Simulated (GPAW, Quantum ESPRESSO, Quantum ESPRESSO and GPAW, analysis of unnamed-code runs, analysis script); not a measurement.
## Do two programs agree on Be_Al in AlP (F-43m)? (Quantum ESPRESSO and GPAW)

How far apart do two plane-wave programs put the levels and formation energies of Be_Al in AlP (F-43m)? Both take a cell of 54 host atoms with 1 Al taken out and 1 Be put in.

Main program and level: Quantum ESPRESSO and GPAW; two programs on one cell.

### Step 1. Set-up

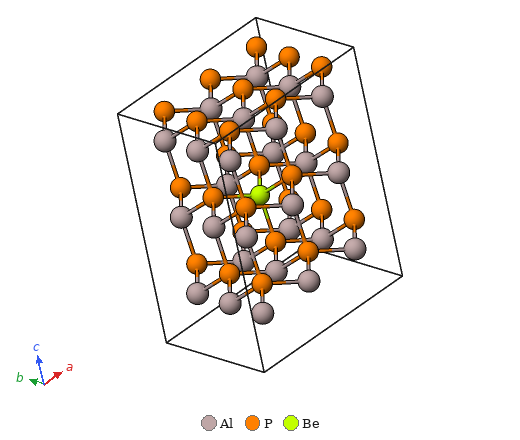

Start, viewed slightly off an axis; aluminium light grey, phosphorus orange, beryllium green.

The cell holds 54 atoms: 26 Al, 27 P and 1 Be. Cell: a = 11.598 Å, b = 11.598 Å, c = 11.598 Å, α = 60.0°, β = 60.0°, γ = 60.0°. It derives from AlP (space group F-43m). Nearest the centre at fractional (0.333, 0.667, 0.667): Be35 at 0.00 Å, P30 at 2.37 Å, P34 at 2.37 Å, P18 at 2.37 Å, P36 at 2.37 Å, Al47 at 3.87 Å, Al51 at 3.87 Å, Al53 at 3.87 Å.

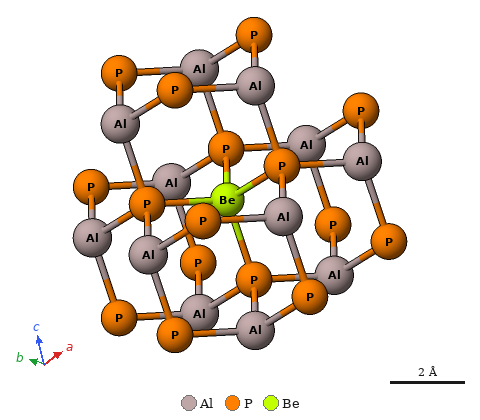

The atoms within 5 Å of the centre.

Structure file:

```
CELL_PARAMETERS angstrom
0.00000 8.20136 8.20136
8.20136 0.00000 8.20136
8.20136 8.20136 0.00000
ATOMIC_POSITIONS crystal
Al 0.00000 0.00000 0.00000
P 0.08333 0.08333 0.08333
Al 0.00000 0.00000 0.33333
P 0.08333 0.08333 0.41667
Al 0.00000 0.00000 0.66667
P 0.08333 0.08333 0.75000
Al 0.00000 0.33333 0.00000
P 0.08333 0.41667 0.08333
Al 0.00000 0.33333 0.33333
P 0.08333 0.41667 0.41667
Al 0.00000 0.33333 0.66667
P 0.08333 0.41667 0.75000
Al 0.00000 0.66667 0.00000
P 0.08333 0.75000 0.08333
Al 0.00000 0.66667 0.33333
P 0.08333 0.75000 0.41667
Al 0.00000 0.66667 0.66667
P 0.08333 0.75000 0.75000
Al 0.33333 0.00000 0.00000
P 0.41667 0.08333 0.08333
Al 0.33333 0.00000 0.33333
P 0.41667 0.08333 0.41667
Al 0.33333 0.00000 0.66667
P 0.41667 0.08333 0.75000
Al 0.33333 0.33333 0.00000
P 0.41667 0.41667 0.08333
Al 0.33333 0.33333 0.33333
P 0.41667 0.41667 0.41667
Al 0.33333 0.33333 0.66667
P 0.41667 0.41667 0.75000
Al 0.33333 0.66667 0.00000
P 0.41667 0.75000 0.08333
Al 0.33333 0.66667 0.33333
P 0.41667 0.75000 0.41667
Be 0.33333 0.66667 0.66667
P 0.41667 0.75000 0.75000
Al 0.66667 0.00000 0.00000
P 0.75000 0.08333 0.08333
Al 0.66667 0.00000 0.33333
P 0.75000 0.08333 0.41667
Al 0.66667 0.00000 0.66667
P 0.75000 0.08333 0.75000
Al 0.66667 0.33333 0.00000
P 0.75000 0.41667 0.08333
Al 0.66667 0.33333 0.33333
P 0.75000 0.41667 0.41667
Al 0.66667 0.33333 0.66667
P 0.75000 0.41667 0.75000
Al 0.66667 0.66667 0.00000
P 0.75000 0.75000 0.08333
Al 0.66667 0.66667 0.33333
P 0.75000 0.75000 0.41667
Al 0.66667 0.66667 0.66667
P 0.75000 0.75000 0.75000
```

Known beforehand: the electronic dielectric constant, 8.58, and the static one, 10.80, from a response run on this crystal (DFPT, PBEsol, ph.x of Quantum ESPRESSO) at that run's own cell.

The cell's shortest repeat is 11.6 Å.

### Step 2. Quantum ESPRESSO: the charge states

Each charge needs its own total energy at its own relaxed structure. The first state starts from small random displacements of the atoms near the defect, and the others from the structure of a charge already relaxed. A uniform background keeps charged cells neutral.

Method: Quantum ESPRESSO plane-wave DFT, PBEsol, GBRV 1.5 PBEsol potentials. One state in full; the table below says how the others differ.

File pw.in:

```
&CONTROL
  calculation = 'relax'
  prefix = 'pwscf'
  outdir = './tmp'
  pseudo_dir = './pseudo'
  tprnfor = .true.
  disk_io = 'low'
  nstep = 70
  forc_conv_thr = 0.00097
  etot_conv_thr = 0.0001
/
&SYSTEM
  ibrav = 0
  nat = 54
  ntyp = 3
  ecutwfc = 40
  ecutrho = 324
  nbnd = 113
  occupations = 'fixed'
  tot_charge = -1
  nosym = .true.
/
&ELECTRONS
  conv_thr = 5d-08
  electron_maxstep = 100
  mixing_beta = 0.5
/
&IONS
  ion_dynamics = 'bfgs'
/
ATOMIC_SPECIES
Al    26.9815 al_pbesol_v1.uspp.F.UPF
P     30.9738 p_pbesol_v1.5.uspp.F.UPF
Be     9.0122 be_pbesol_v1.4.uspp.F.UPF
CELL_PARAMETERS angstrom
   0.0000000000    8.2013631476    8.2013631476
   8.2013631476    0.0000000000    8.2013631476
   8.2013631476    8.2013631476    0.0000000000
ATOMIC_POSITIONS crystal
Al     0.0000000000    0.0000000000    0.0000000000
P      0.0833333334    0.0833333334    0.0833333334
[... 14 atom lines left out ...]
Al     0.0000000000    0.6666666667    0.6666666667
P      0.0880983613    0.7462971104    0.7497746592
[... 4 atom lines left out ...]
Al     0.3333333333    0.0000000000    0.6666666667
[... 5 atom lines left out ...]
Al     0.3333333333    0.3333333333    0.6666666667
P      0.4135427123    0.4138986499    0.7540389680
[... 2 atom lines left out ...]
Al     0.3333333333    0.6666666667    0.3333333333
P      0.4188741316    0.7526772298    0.4167931041
Be     0.3335151851    0.6683118893    0.6698002867
P      0.4193763934    0.7483786562    0.7458086022
[... 10 atom lines left out ...]
Al     0.6666666667    0.3333333333    0.6666666667
[... 3 atom lines left out ...]
Al     0.6666666667    0.6666666667    0.3333333333
[... 1 atom line left out ...]
Al     0.6666666667    0.6666666667    0.6666666667
P      0.7500000000    0.7500000000    0.7500000000
K_POINTS crystal
1
0.25 0.25 0.25 1.0
```

File pp_potential.in:

```
&INPUTPP
  prefix = 'pwscf'
  outdir = './tmp'
  filplot = 'potential.dat'
  plot_num = 11
/
&PLOT
  nfile = 1
  filepp(1) = 'potential.dat'
  iflag = 3
  output_format = 6
  fileout = 'potential.cube'
/
```

Started as:

```sh
> OMP_NUM_THREADS=1 mpirun -n 8 pw.x -in pw.in > pw.out
> OMP_NUM_THREADS=1 mpirun -n 8 pp.x -in pp_potential.in > pp_potential.out
```

Log:

```text
[shortened: banners, details of potentials and solvers, and blank lines are left out]
     bravais-lattice index     =            0
     lattice parameter (alat)  =      21.9179  a.u.
     unit-cell volume          =    7445.3432 (a.u.)^3
     number of atoms/cell      =           54
     number of atomic types    =            3
     number of electrons       =       218.00
     number of Kohn-Sham states=          113
     kinetic-energy cutoff     =      40.0000  Ry
     charge density cutoff     =     324.0000  Ry
     scf convergence threshold =      5.0E-08
     mixing beta               =       0.5000
     number of iterations used =            8  plain     mixing
     energy convergence thresh.=      1.0E-04
     force convergence thresh. =      9.7E-04
     Exchange-correlation= SLA  PW   PSX  PSC
                           (   1   4  10   8   0   0   0)
     nstep                     =           70
     crystal axes: (cart. coord. in units of alat)
               a(1) = (   0.000000   0.707107   0.707107 )
[...]
total energy              =    -620.73277046 Ry
     estimated scf accuracy    <          1.7E-09 Ry
     iteration #  7     ecut=    40.00 Ry     beta= 0.50
[...]
k = 0.1768 0.1768 0.1768 ( 31782 PWs)   bands (ev):
   -93.1669  -6.5311  -5.9490  -5.6086  -5.6083  -5.5960  -5.3992  -5.3988
[...]
highest occupied, lowest unoccupied level (ev):     4.8869    6.9091
!    total energy              =    -620.73277046 Ry
     estimated scf accuracy    <          4.0E-10 Ry
[...]
convergence has been achieved in   7 iterations
     Forces acting on atoms (cartesian axes, Ry/au):
     atom    1 type  1   force =     0.00006827    0.00000645   -0.00003328
[...]
Total force =     0.002994     Total SCF correction =     0.000042
[...]
bfgs converged in  12 scf cycles and  11 bfgs steps
[...]
End of BFGS Geometry Optimization
     Final energy             =    -620.7327704642 Ry
[...]
ATOMIC_POSITIONS (crystal)
Al               0.0005398357       -0.0006280800       -0.0006136109
[...]
JOB DONE.
```

The job ended after 3.9 min (8 MPI ranks of AMD EPYC 9B45 (Zen 5), shared host; peak memory 4.1 GiB).

The runs, on 8 MPI ranks of AMD EPYC 9B45 (Zen 5), shared host:

| charge | moment held (μB) | k-points | occupations | outcome | force calls | largest force component (eV/Å) | time |
| --- | --- | --- | --- | --- | --- | --- | --- |
| −1 | no spin | one point at (¼, ¼, ¼) | fixed | converged | 12 | 0.019 | 3.9 min |
| −1 | no spin | 2×2×2 shifted by half a step | fixed | converged | 1 | 0.13 | 64 s |
| 0 | 1 | one point at (¼, ¼, ¼) | fixed | converged | 9 | 0.021 | 9.9 min |
| 0 | 1 | 2×2×2 shifted by half a step | fixed | converged | 1 | 0.16 | 2.1 min |

### Step 3. GPAW: the charge states

Each charge needs its own total energy at its own relaxed structure. GPAW starts from the structures that Quantum ESPRESSO relaxed in the same cell. A uniform background keeps charged cells neutral.

Method: GPAW plane-wave PAW DFT, PBEsol. One state in full; the table below says how the others differ.

File run.py:

```python
import numpy as np
from ase.io import read, write
from ase.parallel import parprint, world
from gpaw import GPAW, PW
from gpaw import setup_paths
from ase.optimize import BFGS

setup_paths.insert(0, '.')
atoms = read('POSCAR')
calc = GPAW(mode=PW(550),
            xc='PBEsol',
            kpts=[[0.25, 0.25, 0.25]],
            charge=-1,
            occupations={'name': 'fermi-dirac', 'width': 0.001},
            nbands=116,
            convergence={'density': 1e-05, 'forces': 0.001},
            maxiter=150,
            symmetry='off',
            txt='gpaw.txt')
atoms.calc = calc
opt = BFGS(atoms, trajectory='relax.traj', logfile='-')
done = opt.run(fmax=0.025, steps=80)
parprint('Converged:', done)
energy = atoms.get_potential_energy()
forces = atoms.get_forces()
parprint(f'Energy: {energy:.6f} eV, largest force {np.linalg.norm(forces, axis=1).max():.4f} eV/A')
calc.write('gs.gpw')
write('final.xyz', atoms)
for s in range(calc.get_number_of_spins()):
    parprint('Levels (eV), spin', s, calc.get_eigenvalues(kpt=0, spin=s)[-16:].round(3))
field = calc.get_electrostatic_potential()
if world.rank == 0:
    np.save('potential.npy', field)
field = calc.get_pseudo_density()
if world.rank == 0:
    np.save('density.npy', field)
```

File POSCAR:

```
Al P  Al P  Al P  Al P  Al P  Al P  Al P  Al P  Al P  Al P  Al P  Al P  Al P  Al P  Al P  Al P  Al P  Be P  Al P  Al P  Al P  Al P  Al P  Al P  Al P  Al P  Al P 
 1.0000000000000000
     0.0000000000000000    8.2013631478790092    8.2013631478790092
     8.2013631478790092    0.0000000000000000    8.2013631478790092
     8.2013631478790092    8.2013631478790092    0.0000000000000000
 Al  P   Al  P   Al  P   Al  P   Al  P   Al  P   Al  P   Al  P   Al  P   Al  P   Al  P   Al  P   Al  P   Al  P   Al  P   Al  P   Al  P   Be  P   Al  P   Al  P   Al  P   Al  P   Al  P   Al  P   Al  P   Al  P   Al  P  
   1   1   1   1   1   1   1   1   1   1   1   1   1   1   1   1   1   1   1   1   1   1   1   1   1   1   1   1   1   1   1   1   1   1   1   1   1   1   1   1   1   1   1   1   1   1   1   1   1   1   1   1   1   1
Direct
  0.0005398357194334 -0.0006280799543736 -0.0006136109309100
  0.0836152308403613  0.0832419149127094  0.0833264583887626
[... 2 atom lines left out ...]
  0.0027377964514757 -0.0059044277314090  0.6682158777204976
[... 11 atom lines left out ...]
  0.0028856719459088  0.6683279966226970  0.6685289404881293
  0.0983204867105034  0.7453850164697189  0.7457682015990545
[... 4 atom lines left out ...]
  0.3351549238558023 -0.0065374172686917  0.6681553322870044
[... 5 atom lines left out ...]
  0.3350951479205517  0.3357536331317303  0.6686706417778875
  0.4123303023796147  0.4306387281030015  0.7461404671532766
  0.3352283004230510  0.6682628711476404 -0.0064832006985016
[... 1 atom line left out ...]
  0.3354321219961563  0.6686748615386415  0.3360197067487106
  0.4128053569612332  0.7457849443273232  0.4312691495475527
  0.3331098617931770  0.6655722998974504  0.6661755763243803
  0.4117421521235029  0.7442577187880161  0.7443944949897736
[... 16 atom lines left out ...]
  0.6608239553145039  0.6681301835396731  0.6680787065438496
  0.7509773182674743  0.7491793564464791  0.7492258298168472
```

Started as:

```sh
> gpaw-setup -f PBEsol Al Be P
> OMP_NUM_THREADS=1 mpirun -n 8 gpaw python run.py > stdout
```

Log:

```text
[shortened: banners, details of potentials and solvers, and blank lines are left out]
Input parameters:
  mode=PW(ecut=550.0),
  charge=-1,
  convergence={'density': 1e-05, 'forces': 0.001},
  kpts=KPoints(kpts=array([[0.25, 0.25, 0.25]])),
  maxiter=150,
  nbands=116,
  occupations=Occupations(name='fermi-dirac', width=0.001),
  symmetry=Symmetry(point_group=False, time_reversal=False),
  xc=XC(name='PBEsol')
Atoms  # Å, Bohr magnetons
|    | symbol |         x |         y |         z |    initial magnetic moments |
|  0 |     Al | -0.010184 | -0.000605 | -0.000724 | ( 0.0000,  0.0000,  0.0000) |
[...]
Unit cell  # Å
| periodic |        x |        y |        z |   lengths |    angles |
|      yes | 0.000000 | 8.201363 | 8.201363 | 11.598479 | 60.000000 |
|      yes | 8.201363 | 0.000000 | 8.201363 | 11.598479 | 60.000000 |
|      yes | 8.201363 | 8.201363 | 0.000000 | 11.598479 | 60.000000 |
Number of symmetries: 1
[...]
Fermi level: 5.551
[...]
| band index |      eig [eV] | occ [0-2] |
|          0 |        -7.265 |     2.000 |
[...]
Gap: 2.023 eV
[...]
Forces  # eV/Ang
|        x |        y |        z |
|  0.00141 | -0.00017 | -0.00120 |  # Al   0
[...]
SCF iterations
|iter     | |      energy | eigst |  dens |force |
[...]
Converged in 8 steps
[...]
Energy contributions relative to reference atoms: (reference = -422484.924493)
Energy contributions:
  Kinetic:         401.263099
  Coulomb:        -338.713031
  Zero:             -0.518400
  External:          0.000000
  Xc:             -347.249367
  Entropy:          -0.000000
[...]
Free energy:    -285.217699
  Extrapolated:   -285.217699
[...]
Fermi level: 5.551
[...]
| band index |      eig [eV] | occ [0-2] |
|          0 |        -7.265 |     2.000 |
[...]
Gap: 2.021 eV
[...]
Forces  # eV/Ang
|        x |        y |        z |
| -0.00030 |  0.00093 |  0.00073 |  # Al   0
[key lines of the parts left out:]
dipole moment: (160.960519, -29.275196, -29.558849)  # |e|*Ang
```

The runs, on 8 MPI ranks of AMD EPYC 9B45 (Zen 5), shared host:

| charge | moment held (μB) | k-points | occupations | outcome | force calls | largest force component (eV/Å) |
| --- | --- | --- | --- | --- | --- | --- |
| −1 | no spin | one point at (¼, ¼, ¼) | 0.001 eV wide | converged | 3 | 0.012 |
| −1 | no spin | 2×2×2 shifted by half a step | 0.001 eV wide | converged | 1 | 0.12 |
| 0 | 1 | one point at (¼, ¼, ¼) | 0.001 eV wide | converged | 3 | 0.012 |
| 0 | 1 | 2×2×2 shifted by half a step | 0.001 eV wide | converged | 1 | 0.16 |

### Step 4. Corrections

A charged cell interacts with its periodic copies and the background. The energy of a point charge, screened by the host's static dielectric constant, removes the leading part. The potential at far atoms (Gaussian weight of 0.7 Å), less the host's and less the model's, gives a shift, which enters times the charge. Each program has its own host run, band edges and elemental references.

Quantum ESPRESSO, by state, in eV:

| charge | moment (μB) | energy over the host, electrons at the valence top | point-charge term | shift at far sites | its spread | correction |
| --- | --- | --- | --- | --- | --- | --- |
| −1 | 0 | -290.134 | 0.186 | -0.031 | 0.016 | 0.217 |
| 0 | 1 | -289.966 | 0.000 | -0.106 | 0.017 | 0.000 |

GPAW, by state, in eV:

| charge | moment (μB) | energy over the host, electrons at the valence top | point-charge term | shift at far sites | its spread | correction |
| --- | --- | --- | --- | --- | --- | --- |
| −1 | 0 | 1.595 | 0.186 | -0.032 | 0.016 | 0.218 |
| 0 | 1 | 1.732 | 0.000 | -0.102 | 0.016 | 0.000 |

### Step 5. Side by side

Gap and levels in eV, each from its own valence top; in brackets without the correction:

| program | gap | (0/−1) |
| --- | --- | --- |
| Quantum ESPRESSO | 1.450 | 0.048 (-0.169) |
| GPAW | 1.446 | 0.081 (-0.137) |

Formation energies in eV, Fermi level at the valence top, the exchanged atoms taken from or given to their elements:

| charge | Quantum ESPRESSO | GPAW | difference |
| --- | --- | --- | --- |
| 0 | 1.658 | 1.616 | -0.042 |
| −1 | 1.706 | 1.697 | -0.009 |

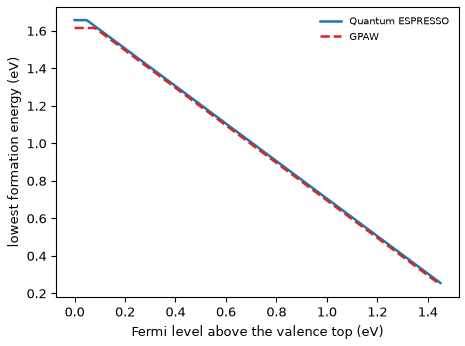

Lowest formation energy against the Fermi level, by program.

### Step 6. Results

```json
{
  "difference in the gap": "0.004 eV",
  "largest difference in a level": "0.033 eV",
  "largest difference in a formation energy": "0.042 eV"
}
```

What this shows: The corrected levels differ by at most 0.033 eV, the gaps by 0.004 eV and the formation energies by 0.042 eV. Quantum ESPRESSO gives (0/−1) at 0.05 eV from the valence top, in doubt (see the remarks), in a gap of 1.45 eV (charges −1 to 0 were run). GPAW gives (0/−1) at 0.08 eV from the valence top, in doubt (see the remarks), in a gap of 1.45 eV (charges −1 to 0 were run). From the first structures the second relaxations gained under 0.001 eV. The remarks that follow take the numbers of Quantum ESPRESSO. (0/−1) stands at 0.05 eV corrected and at -0.06 eV with the shift of the neutral cell alone; the second value is within 0.25 eV of a band edge or past it. The correction assumes a bound carrier. (0/−1) lies within 0.15 eV of a band edge, inside the error of the method. At charge 0 the farther half of the atoms holds 41 % of the site moments, so the unpaired carrier is spread over the cell. At charge 0 the lowest empty level stands within 0.1 eV of the host's valence top or under it, so that hole isn't clearly bound. At the relaxations' single k-point the defect-free supercell missed the unit cell's energy by 0.09 eV an atom, so the energies were taken again on a 2×2×2 mesh, where forces reach 0.16 eV/Å: the structures are not quite minima there. Under P-rich conditions the lowest formation energy of the charges run is negative for Fermi levels from 0.56 to 1.45 eV. The foreign element is taken from its own standard phase; compounds that it forms with the host's elements would lower its chemical potential, for oxides and fluorides by several eV, and raise these energies as much. Core time for the states listed: 2.3 h with Quantum ESPRESSO, the first from displaced ideal sites and the others chained to it, on shared hosts. Agreement tests the programs, not the model: both share the functional, the cell, the sampling and the correction. What this leaves open: PBEsol makes the gap too small and tends to spread out bound carriers; force components of up to 0.16 eV/Å remain in a run at the final settings.

[Logs are printed without paths, hosts, clocks, repeated set-up lines and the standing remarks that a program may print on its own settings, such as how far it seeks lower states.]

[Hosts, paths, dates, database ids (printed as entryN), source tags and the programs' standing remarks are cut or masked in the printed files.]

[Where a table of states has a column of steps, it counts the stored structures, which are thinned; the runs took as many ionic steps or more.]

[For some hosts the program warned that the k-mesh of the response run may be too coarse for force constants and the static dielectric constant; such warnings are not shown here.]

[This study's Quantum ESPRESSO runs used version 7.5.]
